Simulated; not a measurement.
## InP (F-43m): optical mode 1 T2, doublet against strain, fitted and tested on a withheld row

The database entry behind the starting cell differs from later determinations by our own check (0.1 to 0.3 % short, probably kX units), so it need not match the best structure at ambient conditions.

System: InP (F-43m), 1 P and 1 In in the cell. From the study “InP (F-43m) under uniaxial strain along [001]”.

Method: DFT LDA, scalar-relativistic, plane waves, PAW; PAW set soft_1. Settings shared by all rows: cutoff 420 eV. 4 further members of the series met a limit of time or did not converge and are missing. With the field response the log warns that the k mesh is coarse for the force constants too, so the frequencies are to be taken as unconverged. These are harmonic frequencies at zero temperature: anharmonic shifts, linewidths and thermal expansion are left out. The PAW files were made for PBE; the program adapts parts of them to the functional of the run, but their partial waves stay those of PBE, an approximation that was not tested in this session. Only the zone centre was solved, so an instability at another wavevector cannot show here.

Without the LO-TO term; optical modes are counted from below at rest and tracked from member to member by their patterns, and modes that stay within 0.3 cm⁻¹ of each other stand once; labels, where given, are those at rest; the edges not held and the atoms are relaxed in each cell.

The table, with one value held back:

```
strain (%)  optical mode 1 T2, doublet (cm⁻¹)
        -2                             306.80
        -1                                  ?
         0                             303.62
         1                             301.82
         2                             299.91
```

In doubt: the program warns that the response may not be converged on this k-mesh (in some of the runs), which bears on the force constants and all frequencies.

Q: Fit the rows given and predict the optical mode 1 T2, doublet at strain = -1 %.

**Law.** A mode that keeps its pattern shifts smoothly with strain, linearly at first; a parabola holds the slope and its change. In symbols, ω = c0 + c1 x + c2 x², x in %, with optical mode 1 T2, doublet in cm⁻¹.

**Fit.** Least squares on 4 rows gives c0 = 303.615, c1 = -1.7233 and c2 = -0.065227.

```
strain (%)  computed      fit  computed − fit
        -2    306.80  306.801          -0.001
         0    303.62  303.615           0.005
         1    301.82  301.826          -0.006
         2    299.91  299.907           0.003
```

At zero strain the mode shifts by -1.72 cm⁻¹, or -0.568 %, for each percent of strain.

**Prediction.** At strain = -1 % the law predicts 305.273 cm⁻¹. The computed value is 305.28 cm⁻¹, within one unit of its last digit of the prediction. The row lies between fitted rows, so this is an interpolation.

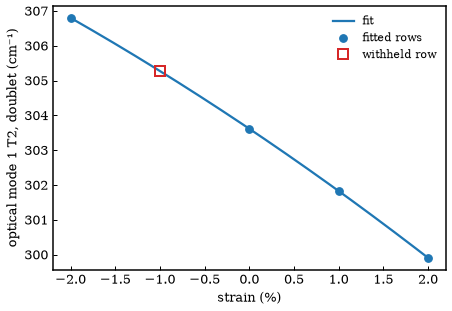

The rows, the fitted law and the withheld row.

Wall times in the study that this comes from, which may hold more runs than are used here (LDA, InP, 2 atoms, cutoff 420 eV), all on 4 threads of Arm Neoverse V2, shared host:

| run | k-mesh | runs | wall time |
| --- | --- | --- | --- |
| cell relaxation | 10×10×10 | 1 | 3.6 s |
| cell relaxation | 20×20×20 | 5 | 8.6 to 40 s each |
| DFPT phonons | 20×20×20 | 5 | 2.1 to 9.6 min each |

[Logs are printed without paths, hosts, clocks, repeated set-up lines and the standing remarks that a program may print on its own settings, such as how far it seeks lower states.]

[Hosts, paths, dates, database ids (printed as entryN), source tags and the programs' standing remarks are cut or masked in the printed files.]
